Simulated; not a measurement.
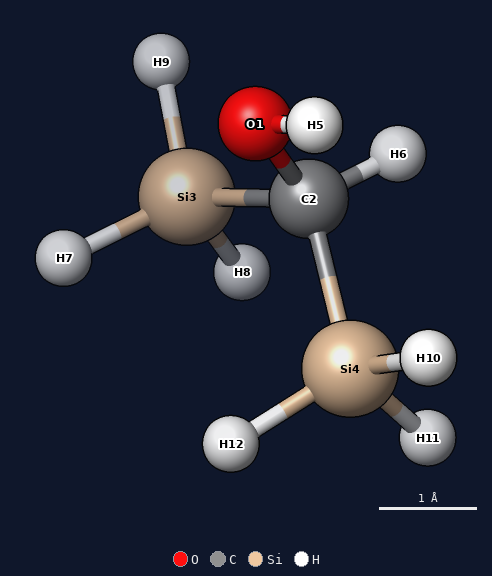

**Figure 1.** The starting structure (ball-and-stick view, seen at a tilt; atoms are numbered from 1 in the order of the input). Bond lengths as drawn: C–H 1.10 Å, C–O 1.43 Å, C–Si 1.89 Å, H–O 0.96 Å and H–Si 1.48 to 1.49 Å.

# CH$_{8}$OSi$_{2}$: molecular dynamics (part 1 of 2)

System: CH$_{8}$OSi$_{2}$, SMILES OC([SiH3])[SiH3].
Method: RKS PBE/def2-SVP.

The geometry comes from this level: PBE0-D4/def2-TZVP. Figures and captions count atoms from 1; the log counts them from 0 in places.

## Input
```yaml
crystal:
  periodic: [false, false, false]
  atoms:
    - {symbol: O, position_ang: [0.213530, 1.747095, 0.281655]}
    - {symbol: C, position_ang: [-0.383073, 0.469366, 0.033061]}
    - {symbol: Si, position_ang: [-0.159531, -0.564525, 1.597135]}
    - {symbol: Si, position_ang: [0.366289, -0.352802, -1.495724]}
    - {symbol: H, position_ang: [0.137056, 2.285791, -0.511385]}
    - {symbol: H, position_ang: [-1.470047, 0.561104, -0.126366]}
    - {symbol: H, position_ang: [1.284924, -0.761926, 1.879448]}
    - {symbol: H, position_ang: [-0.799584, -1.888303, 1.366464]}
    - {symbol: H, position_ang: [-0.806195, 0.099807, 2.757885]}
    - {symbol: H, position_ang: [0.339680, 0.643804, -2.605587]}
    - {symbol: H, position_ang: [-0.423515, -1.548601, -1.893689]}
    - {symbol: H, position_ang: [1.777466, -0.746011, -1.248895]}
basis:
  gaussian: {orbitals: def2-SVP}
hamiltonian: {xc: {name: PBE}}
md: {timestep: 2 fs, n_steps: 30, ensemble: nve, temperature: 700, initial_velocities: maxwell_boltzmann, seed: 822}
```

Run as:
```bash
dft run in.yaml --threads 4 --pin off --events-out ev --progress --plain --max-ram 10444MiB
```

## Log
```
Functional definition: PBE
  name "PBE"
  cite "Perdew, Burke & Ernzerhof, Phys. Rev. Lett. 77, 3865 (1996) doi:10.1103/PhysRevLett.77.3865"
  parent pbe
  parameter kappa = 0.804
  parameter beta = 0.06672455060314922
  exchange = pbe_x(kappa = kappa, mu = beta*pi^2/3)
  correlation = pbe_c(beta = beta)
1157 factors; their error is unknown
mean field evaluation 1: about -18943.1490 eV, gradient 5.1e1 eV
mean field evaluation 2: about -18926.5813 eV, gradient 1.0e2 eV
mean field evaluation 4: about -18949.0950 eV, gradient 8.2e0 eV
mean field evaluation 8: about -18949.2367 eV, gradient 2.8e-1 eV
mean field evaluation 16: about -18949.1543 eV, gradient 1.0e-4 eV
mean field -18949.15425845 eV, -696.3685748001 hartree, gradient 1.9e-5 eV, S^2 0.000000; 0 other end points of the search recorded, 0 dependent functions left out
the calculation of the forces begins
reference -18949.15429687 eV, -696.3685762119 hartree; 25, 25 occupied and 79, 79 virtual orbitals, 1157 factors
md step     0: t =     0.00 fs  T =   700.0 K  F+E_penalty+E_count = -18949.15425845 eV  E_kin = 0.904820 eV  conserved = -18948.24943846 eV  (27 SCF iters)
these checks for a lower state are left out or cut short: starts, cluster_reference, orbital_swaps, neighbouring_geometries, increment
1157 factors; their error is unknown
mean field -18948.98563358 eV, -696.3623779502 hartree, gradient 7.4e-6 eV, S^2 0.000000; 0 other end points of the search recorded, 0 dependent functions left out
the calculation of the forces begins
reference -18948.98567171 eV, -696.3623793515 hartree; 25, 25 occupied and 79, 79 virtual orbitals, 1157 factors
md step     1: t =     2.00 fs  T =   592.8 K  F+E_penalty+E_count = -18948.98563358 eV  E_kin = 0.766194 eV  conserved = -18948.21943965 eV  (28 SCF iters)
[... from here on the SCF iterations and repeated set-up lines of each step are left out, up to the last step ...]
md step     2: t =     4.00 fs  T =   460.5 K  F+E_penalty+E_count = -18948.81337510 eV  E_kin = 0.595290 eV  conserved = -18948.21808497 eV  (27 SCF iters)
md step     3: t =     6.00 fs  T =   372.0 K  F+E_penalty+E_count = -18948.69798346 eV  E_kin = 0.480859 eV  conserved = -18948.21712451 eV  (27 SCF iters)
md step     4: t =     8.00 fs  T =   316.8 K  F+E_penalty+E_count = -18948.63935233 eV  E_kin = 0.409553 eV  conserved = -18948.22979917 eV  (27 SCF iters)
md step     5: t =    10.00 fs  T =   257.8 K  F+E_penalty+E_count = -18948.53371849 eV  E_kin = 0.333197 eV  conserved = -18948.20052110 eV  (27 SCF iters)
md step     6: t =    12.00 fs  T =   317.6 K  F+E_penalty+E_count = -18948.62512700 eV  E_kin = 0.410593 eV  conserved = -18948.21453374 eV  (28 SCF iters)
md step     7: t =    14.00 fs  T =   424.1 K  F+E_penalty+E_count = -18948.77121179 eV  E_kin = 0.548238 eV  conserved = -18948.22297413 eV  (28 SCF iters)
md step     8: t =    16.00 fs  T =   472.1 K  F+E_penalty+E_count = -18948.84789661 eV  E_kin = 0.610295 eV  conserved = -18948.23760177 eV  (27 SCF iters)
md step     9: t =    18.00 fs  T =   406.5 K  F+E_penalty+E_count = -18948.71805210 eV  E_kin = 0.525471 eV  conserved = -18948.19258081 eV  (27 SCF iters)
md step    10: t =    20.00 fs  T =   416.4 K  F+E_penalty+E_count = -18948.77093008 eV  E_kin = 0.538268 eV  conserved = -18948.23266187 eV  (27 SCF iters)
md step    11: t =    22.00 fs  T =   338.5 K  F+E_penalty+E_count = -18948.65035221 eV  E_kin = 0.437567 eV  conserved = -18948.21278553 eV  (28 SCF iters)
md step    12: t =    24.00 fs  T =   257.1 K  F+E_penalty+E_count = -18948.55444140 eV  E_kin = 0.332310 eV  conserved = -18948.22213189 eV  (27 SCF iters)
md step    13: t =    26.00 fs  T =   191.4 K  F+E_penalty+E_count = -18948.43534136 eV  E_kin = 0.247461 eV  conserved = -18948.18788042 eV  (26 SCF iters)
md step    14: t =    28.00 fs  T =   277.9 K  F+E_penalty+E_count = -18948.58419171 eV  E_kin = 0.359258 eV  conserved = -18948.22493412 eV  (28 SCF iters)
md step    15: t =    30.00 fs  T =   355.3 K  F+E_penalty+E_count = -18948.67948349 eV  E_kin = 0.459310 eV  conserved = -18948.22017302 eV  (27 SCF iters)
md step    16: t =    32.00 fs  T =   399.3 K  F+E_penalty+E_count = -18948.73874138 eV  E_kin = 0.516163 eV  conserved = -18948.22257842 eV  (28 SCF iters)
md step    17: t =    34.00 fs  T =   421.0 K  F+E_penalty+E_count = -18948.74424371 eV  E_kin = 0.544149 eV  conserved = -18948.20009459 eV  (28 SCF iters)
md step    18: t =    36.00 fs  T =   482.3 K  F+E_penalty+E_count = -18948.86822050 eV  E_kin = 0.623373 eV  conserved = -18948.24484752 eV  (28 SCF iters)
md step    19: t =    38.00 fs  T =   390.9 K  F+E_penalty+E_count = -18948.72295705 eV  E_kin = 0.505326 eV  conserved = -18948.21763136 eV  (26 SCF iters)
md step    20: t =    40.00 fs  T =   279.5 K  F+E_penalty+E_count = -18948.58317763 eV  E_kin = 0.361257 eV  conserved = -18948.22192045 eV  (28 SCF iters)
md step    21: t =    42.00 fs  T =   200.8 K  F+E_penalty+E_count = -18948.45798404 eV  E_kin = 0.259569 eV  conserved = -18948.19841511 eV  (28 SCF iters)
md step    22: t =    44.00 fs  T =   231.5 K  F+E_penalty+E_count = -18948.53774039 eV  E_kin = 0.299192 eV  conserved = -18948.23854820 eV  (28 SCF iters)
md step    23: t =    46.00 fs  T =   206.3 K  F+E_penalty+E_count = -18948.48507582 eV  E_kin = 0.266599 eV  conserved = -18948.21847696 eV  (28 SCF iters)
md step    24: t =    48.00 fs  T =   229.1 K  F+E_penalty+E_count = -18948.51168088 eV  E_kin = 0.296131 eV  conserved = -18948.21555013 eV  (28 SCF iters)
md step    25: t =    50.00 fs  T =   341.6 K  F+E_penalty+E_count = -18948.66026762 eV  E_kin = 0.441563 eV  conserved = -18948.21870448 eV  (28 SCF iters)
md step    26: t =    52.00 fs  T =   449.5 K  F+E_penalty+E_count = -18948.82829981 eV  E_kin = 0.581001 eV  conserved = -18948.24729838 eV  (28 SCF iters)
md step    27: t =    54.00 fs  T =   411.7 K  F+E_penalty+E_count = -18948.75374500 eV  E_kin = 0.532189 eV  conserved = -18948.22155642 eV  (28 SCF iters)
md step    28: t =    56.00 fs  T =   391.5 K  F+E_penalty+E_count = -18948.72528995 eV  E_kin = 0.505994 eV  conserved = -18948.21929618 eV  (28 SCF iters)
md step    29: t =    58.00 fs  T =   432.5 K  F+E_penalty+E_count = -18948.78591807 eV  E_kin = 0.559029 eV  conserved = -18948.22688878 eV  (29 SCF iters)
these checks for a lower state are left out or cut short: starts, cluster_reference, orbital_swaps, neighbouring_geometries, increment
1157 factors; their error is unknown
mean field -18948.81869133 eV, -696.3562429359 hartree, gradient 2.3e-5 eV, S^2 0.000000; 0 other end points of the search recorded, 0 dependent functions left out
the calculation of the forces begins
reference -18948.81872968 eV, -696.3562443451 hartree; 25, 25 occupied and 79, 79 virtual orbitals, 1157 factors
1157 factors; their error is unknown
mean field evaluation 256: about -18948.9017 eV, gradient 2.7e-1 eV
mean field -18948.81869133 eV, -696.3562429359 hartree, gradient 2.3e-5 eV, S^2 0.000000; 1 other end points of the search recorded, 0 dependent functions left out
the calculation of the forces begins
reference -18948.81872968 eV, -696.3562443451 hartree; 25, 25 occupied and 79, 79 virtual orbitals, 1157 factors
md step    30: t =    60.00 fs  T =   445.8 K  F+E_penalty+E_count = -18948.81869133 eV  E_kin = 0.576259 eV  conserved = -18948.24243215 eV  (28 SCF iters)
```

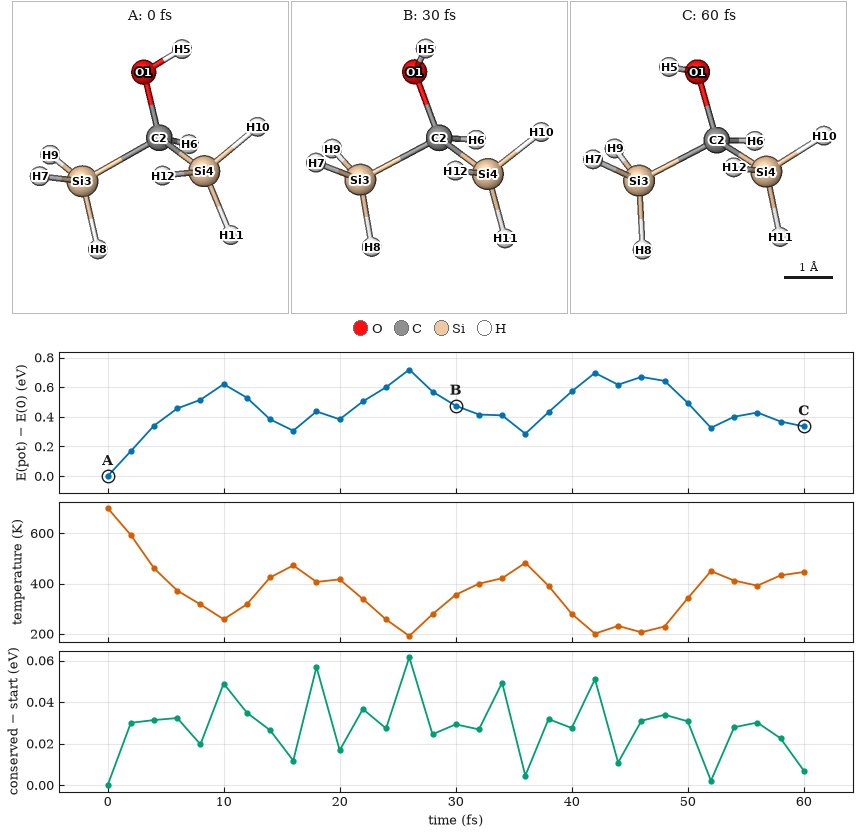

**Figure 2.** Frames of the molecular dynamics (ball-and-stick, seen at a tilt) above the curves, on which the letters mark them. The trajectory kept here has 31 frames over 60 fs. The temperature starts at 700 K, ranges from 191 to 700 K and averages 354 K over the second half. The potential energy ends 0.336 eV above its first value. The conserved quantity stays within 0.062 eV. After an unweighted best fit of the last frame on the first, the root-mean-square displacement is 0.49 Å, and H5 has moved furthest (1.38 Å).

```
Total energy: -18948.81872968 eV, -696.3562443451 hartree
Atom 0 at     0.140232     1.765172     0.360757 Å, force    -1.068040    -0.657256    -0.582006 eV/Å
Atom 1 at    -0.342153     0.399942    -0.002412 Å, force    -0.098110     1.645521    -0.463305 eV/Å
Atom 2 at    -0.156226    -0.532496     1.635351 Å, force    -0.863968     0.533132     0.440486 eV/Å
Atom 3 at     0.354172    -0.363842    -1.596756 Å, force     0.386911     0.205597     0.168415 eV/Å
Atom 4 at     1.077828     1.701299     0.561449 Å, force     0.795541    -0.180710     0.082810 eV/Å
Atom 5 at    -1.405906     0.580675    -0.357072 Å, force     0.393353    -0.265403     0.715956 eV/Å
Atom 6 at     1.270332    -0.338878     2.036696 Å, force     0.279452    -0.426922    -0.087258 eV/Å
Atom 7 at    -0.773009    -1.898048     1.707522 Å, force     0.365717    -0.285343    -0.104384 eV/Å
Atom 8 at    -0.905616     0.267200     2.668724 Å, force    -0.061185     0.000049    -0.024715 eV/Å
Atom 9 at     0.313213     0.438840    -2.846506 Å, force    -0.612756     0.322931    -0.222757 eV/Å
Atom 10 at    -0.441879    -1.616553    -1.663026 Å, force     0.014979    -0.425393    -0.304636 eV/Å
Atom 11 at     1.826126    -0.533343    -1.572557 Å, force     0.468106    -0.466204     0.381393 eV/Å
Dipole moment:     0.113577    -0.158987    -0.051056 e Å
```

## Trajectory as extended XYZ (Å, eV, eV/Å), 31 frames, from step=0 to step=30
```
12
Properties=species:S:1:pos:R:3:forces:R:3 step=0 time_fs=0.0 energy=-18949.15426 temperature=700.0
O     0.2135    1.7471    0.2817    0.3015  -0.1534   0.7168
C    -0.3831    0.4694    0.0331    0.2101   0.2725  -0.0223
Si   -0.1595   -0.5645    1.5971   -0.0141  -0.0316   0.0313
Si    0.3663   -0.3528   -1.4957    0.0035  -0.0594  -0.0156
H     0.1371    2.2858   -0.5114   -0.0983   0.3465  -0.6001
H    -1.4700    0.5611   -0.1264   -0.5982  -0.0439  -0.0887
H     1.2849   -0.7619    1.8794    0.3130  -0.0389   0.0720
H    -0.7996   -1.8883    1.3665   -0.1387  -0.2962  -0.0227
H    -0.8062    0.0998    2.7579   -0.1330   0.1482   0.2578
H     0.3397    0.6438   -2.6056   -0.0036   0.2053  -0.2344
H    -0.4235   -1.5486   -1.8937   -0.1587  -0.2790  -0.1281
H     1.7775   -0.7460   -1.2489    0.3164  -0.0699   0.0340
12
Properties=species:S:1:pos:R:3:forces:R:3 step=1 time_fs=2.0 energy=-18948.98563 temperature=592.8
O     0.2001    1.7422    0.2972    0.5589  -0.2217   1.5776
C    -0.3717    0.4734    0.0328   -0.1594   0.0803  -0.1117
Si   -0.1613   -0.5537    1.5957   -0.7699   0.5894   0.5537
Si    0.3680   -0.3610   -1.5052    0.7204   0.0903   0.4284
H     0.2379    2.3053   -0.4654   -0.1494   0.5592  -1.3104
H    -1.4679    0.5606   -0.0886   -0.5019  -0.0927  -0.2882
H     1.2350   -0.8047    1.8323    1.2929  -0.0066   0.3606
H    -0.7175   -1.8860    1.3680   -0.5691  -0.7087  -0.1198
H    -0.8310    0.1163    2.8016    0.2335  -0.2067  -0.3779
H     0.2319    0.6490   -2.5845    0.2445   0.3068  -0.3615
H    -0.3852   -1.5340   -1.9397   -0.4767  -0.7093  -0.1663
H     1.8156   -0.8052   -1.2462   -0.4237   0.3198  -0.1845
12
Properties=species:S:1:pos:R:3:forces:R:3 step=2 time_fs=4.0 energy=-18948.81338 temperature=460.5
O     0.1880    1.7368    0.3165    1.0253   1.6946  -0.2998
C    -0.3608    0.4777    0.0322   -1.0222  -0.1764  -0.2436
Si   -0.1642   -0.5421    1.5950   -0.6384   0.2681   0.8690
Si    0.3708   -0.3690   -1.5140    0.7020   0.0904   0.3269
H     0.3331    2.3461   -0.4696   -0.4592  -1.1298   0.6604
H    -1.4849    0.5566   -0.0619    0.1583  -0.1581  -0.4031
H     1.2346   -0.8477    1.7989    1.1955   0.1581   0.4280
H    -0.6573   -1.9109    1.3650   -0.6750  -0.4844  -0.1015
H    -0.8468    0.1249    2.8308    0.4302  -0.3804  -0.7065
H     0.1335    0.6659   -2.5772    0.4806   0.1271  -0.1882
H    -0.3651   -1.5465   -1.9920   -0.4281  -0.5864  -0.0319
H     1.8375   -0.8520   -1.2505   -0.7690   0.5772  -0.3097
12
Properties=species:S:1:pos:R:3:forces:R:3 step=3 time_fs=6.0 energy=-18948.69798 temperature=372.0
O     0.1784    1.7355    0.3352    1.2831   2.1396  -0.6585
C    -0.3532    0.4815    0.0307   -1.4800  -0.4541  -0.2416
Si   -0.1680   -0.5302    1.5956    0.3224  -0.8542   0.8282
Si    0.3745   -0.3769   -1.5224    0.0358  -0.0278  -0.1192
H     0.4106    2.3438   -0.4485   -0.6868  -1.4126   0.9721
H    -1.4959    0.5465   -0.0506    0.5597  -0.1337  -0.4821
H     1.2800   -0.8846    1.7819    0.2088   0.4659   0.3379
H    -0.6229   -1.9543    1.3581   -0.5526   0.1875   0.0072
H    -0.8462    0.1190    2.8330    0.4037  -0.3323  -0.6432
H     0.0535    0.6877   -2.5771    0.7027  -0.1757   0.0691
H    -0.3614   -1.5815   -2.0456   -0.1370  -0.0494   0.2548
H     1.8299   -0.8768   -1.2667   -0.6597   0.6467  -0.3245
12
Properties=species:S:1:pos:R:3:forces:R:3 step=4 time_fs=8.0 energy=-18948.63935 temperature=316.8
O     0.1719    1.7393    0.3522    0.6509   0.8446   0.7650
C    -0.3503    0.4838    0.0286   -1.2294  -0.6954  -0.1004
Si   -0.1713   -0.5194    1.5972    1.2951  -1.9763   0.3675
Si    0.3783   -0.3848   -1.5310   -0.9079   0.0000  -0.5031
H     0.4619    2.2873   -0.3902   -0.1445  -0.0818  -0.6403
H    -1.4855    0.5312   -0.0578    0.3880  -0.0114  -0.5169
H     1.3333   -0.9037    1.7778   -0.6426   0.6953   0.2411
H    -0.6096   -1.9905    1.3514   -0.4059   0.7407   0.1130
H    -0.8301    0.1003    2.8105    0.1554  -0.0751  -0.1879
H     0.0004    0.7027   -2.5744    0.8497  -0.3867   0.1956
H    -0.3629   -1.6184   -2.0894    0.1046   0.4273   0.5092
H     1.7971   -0.8769   -1.2953   -0.1134   0.5188  -0.2427
12
Properties=species:S:1:pos:R:3:forces:R:3 step=5 time_fs=10.0 energy=-18948.53372 temperature=257.8
O     0.1669    1.7452    0.3711   -0.1741  -0.2221   1.7101
C    -0.3514    0.4838    0.0260   -0.4721  -0.8456   0.0870
Si   -0.1728   -0.5113    1.5994    1.9167  -2.6363  -0.3215
Si    0.3808   -0.3928   -1.5403   -1.7968   0.2290  -0.5852
H     0.5076    2.2277   -0.3564    0.5537   0.9124  -1.8454
H    -1.4602    0.5156   -0.0848   -0.2391   0.1381  -0.5165
H     1.3621   -0.8962    1.7830   -0.9969   0.7508   0.1764
H    -0.6119   -1.9983    1.3491   -0.3169   0.9126   0.1655
H    -0.8080    0.0787    2.7809   -0.2215   0.2948   0.4924
H    -0.0201    0.7030   -2.5642    0.8647  -0.3901   0.1300
H    -0.3605   -1.6389   -2.1137    0.1747   0.6024   0.6170
H     1.7600   -0.8571   -1.3332    0.7078   0.2538  -0.1098
12
Properties=species:S:1:pos:R:3:forces:R:3 step=6 time_fs=12.0 energy=-18948.62513 temperature=317.6
O     0.1615    1.7505    0.3941    0.8058   0.9414  -1.0401
C    -0.3540    0.4812    0.0238    0.0407  -0.8439   0.2003
Si   -0.1717   -0.5068    1.6011    1.9023  -2.5273  -0.6636
Si    0.3808   -0.4004   -1.5504   -2.0002   0.4392  -0.2409
H     0.5745    2.2031   -0.3933   -0.5226  -0.3963   0.6403
H    -1.4440    0.5052   -0.1315   -0.6192   0.2287  -0.4492
H     1.3527   -0.8599    1.7949   -0.8493   0.6399   0.1455
H    -0.6263   -1.9712    1.3531   -0.3033   0.6674   0.1533
H    -0.7945    0.0684    2.7701   -0.4321   0.5006   0.8431
H    -0.0076    0.6883   -2.5490    0.7293  -0.1541  -0.1132
H    -0.3513   -1.6364   -2.1144    0.0682   0.4344   0.5501
H     1.7499   -0.8275   -1.3753    1.1804   0.0700  -0.0256
12
Properties=species:S:1:pos:R:3:forces:R:3 step=7 time_fs=14.0 energy=-18948.77121 temperature=424.1
O     0.1581    1.7581    0.4146    1.1110   0.7997  -2.2481
C    -0.3565    0.4758    0.0222   -0.2534  -0.5853   0.1713
Si   -0.1680   -0.5058    1.6020    1.0080  -1.5398  -0.2631
Si    0.3781   -0.4074   -1.5608   -1.0141   0.5623   0.4215
H     0.6215    2.1632   -0.4057   -0.9375  -0.5517   1.5566
H    -1.4516    0.5036   -0.1955   -0.1339   0.2373  -0.1853
H     1.3108   -0.7992    1.8124   -0.1743   0.3847   0.1649
H    -0.6524   -1.9186    1.3630   -0.3656   0.0612   0.0838
H    -0.7975    0.0773    2.7916   -0.2628   0.3447   0.4491
H     0.0329    0.6677   -2.5382    0.4906   0.2122  -0.4600
H    -0.3396   -1.6172   -2.0941   -0.1933  -0.0356   0.3397
H     1.7851   -0.7953   -1.4184    0.7252   0.1102  -0.0304
12
Properties=species:S:1:pos:R:3:forces:R:3 step=8 time_fs=16.0 energy=-18948.84790 temperature=472.1
O     0.1573    1.7676    0.4296    0.1170  -0.4566  -1.1583
C    -0.3598    0.4685    0.0212   -0.6969  -0.1673   0.0055
Si   -0.1629   -0.5070    1.6024   -0.4011  -0.2565   0.3954
Si    0.3740   -0.4137   -1.5706    0.4536   0.8484   0.9603
H     0.6325    2.1023   -0.3584   -0.0481   0.3380   0.2053
H    -1.4643    0.5111   -0.2665    0.5242   0.1821   0.2024
H     1.2622   -0.7237    1.8362    0.8441   0.0710   0.2384
H    -0.6924   -1.8636    1.3761   -0.4332  -0.6179   0.0099
H    -0.8105    0.0994    2.8303    0.0578   0.0329  -0.2524
H     0.0922    0.6552   -2.5450    0.2575   0.4210  -0.6702
H    -0.3352   -1.5994   -2.0607   -0.4842  -0.5766   0.0923
H     1.8480   -0.7588   -1.4627   -0.1907   0.1815  -0.0286
12
Properties=species:S:1:pos:R:3:forces:R:3 step=9 time_fs=18.0 energy=-18948.71805 temperature=406.5
O     0.1569    1.7761    0.4419   -1.3873  -1.7105   0.7129
C    -0.3654    0.4607    0.0202   -0.6101   0.2703  -0.1714
Si   -0.1583   -0.5084    1.6034   -1.3242   0.3773   0.8137
Si    0.3705   -0.4188   -1.5791    1.3577   1.2128   0.9277
H     0.6417    2.0543   -0.3033    1.3755   1.2391  -1.8304
H    -1.4569    0.5255   -0.3298    0.6265   0.1073   0.4829
H     1.2459   -0.6454    1.8692    1.3095  -0.1355   0.2394
H    -0.7490   -1.8323    1.3896   -0.3071  -0.8234   0.0171
H    -0.8214    0.1228    2.8593    0.2580  -0.1823  -0.7192
H     0.1613    0.6589   -2.5774    0.0821   0.2287  -0.5008
H    -0.3494   -1.6037   -2.0238   -0.5256  -0.7046  -0.0105
H     1.9036   -0.7154   -1.5080   -0.8549   0.1208   0.0385
```

Timing: the run behind this (12 atoms in its input) took 22 s (wall time) on 4 threads of Intel Xeon Platinum 8488C. The host was shared with other jobs. The program was a development build.
